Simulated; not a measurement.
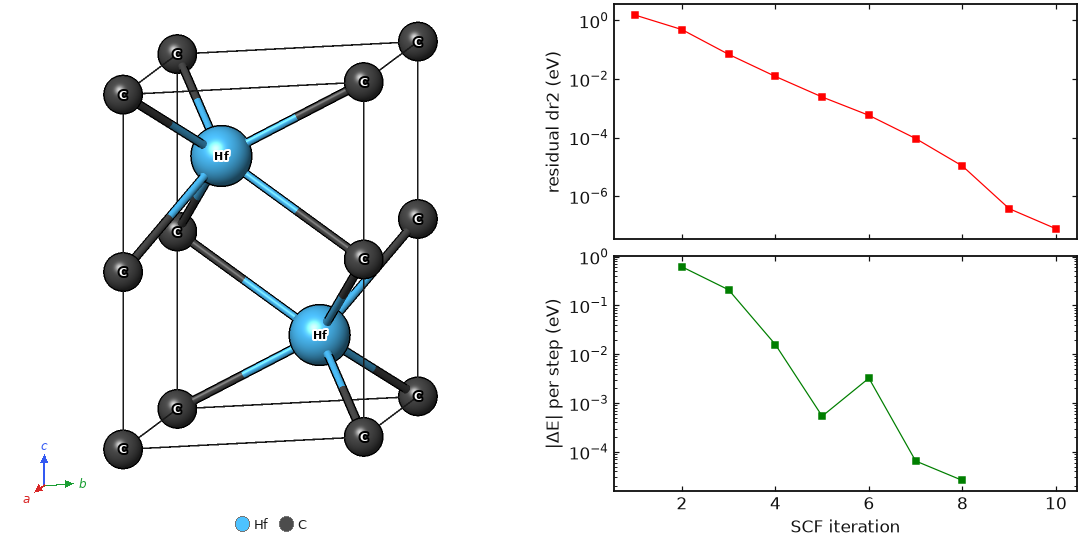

Beside the plot: the structure in its conventional cell.

The plot shows the SCF iterations of a calculation: density residual dr2, step-to-step change of the Harris–Foulkes energy. Energy differences below 3 × 10⁻⁶ eV aren't drawn.

HfC (4 atoms in the cell), run with an electronic-structure code.

```
crystal:
  lattice:
    - [3.5675400805, 0.0, 0.0]
    - [-1.7837700402, 3.0895803387, 0.0]
    - [0.0, 0.0, 5.0841441479]
  atoms:
    - { symbol: Hf, position: [0.66666667, 0.33333333, 0.7771822276] }
    - { symbol: Hf, position: [0.33333333, 0.66666667, 0.2228177724] }
    - { symbol: C, position: [0.0, 0.0, 0.0] }
    - { symbol: C, position: [0.0, 0.0, 0.5] }
basis:
  ecutwfc: 420
kpoints:
  mp_grid: { grid: [15, 15, 8] }
hamiltonian:
  xc: pbe
  hubbard: { sites: [{ species: Hf, l: d, u_eff: -5.0 }] }
scf:
  occupations: { method: gaussian, width: 0.1 }
  max_iter: 50
output:
  forces: true
  eigenvalues: true
  stress: true
```

Command:
```bash
dft run input.yaml --threads 1 --pin off --max-ram 1331MiB --backend cpu --events-out ev --progress --plain --runs-dir out
```

> How did this run end?

The run converged; it took 10 iterations. The residual falls at every step.

> Read the residual at the first and at the last step drawn.

It starts near 2 and ends near 8 × 10⁻⁸ eV.

> Is anything amiss with this input?

The input holds a fault (an enormous or negative U). The SCF closed all the same, which doesn't make the results meaningful for the real system.

Cost: the run behind this (4 atoms in its input) needed 31 s on one thread (processor not recorded). The program was a development build.
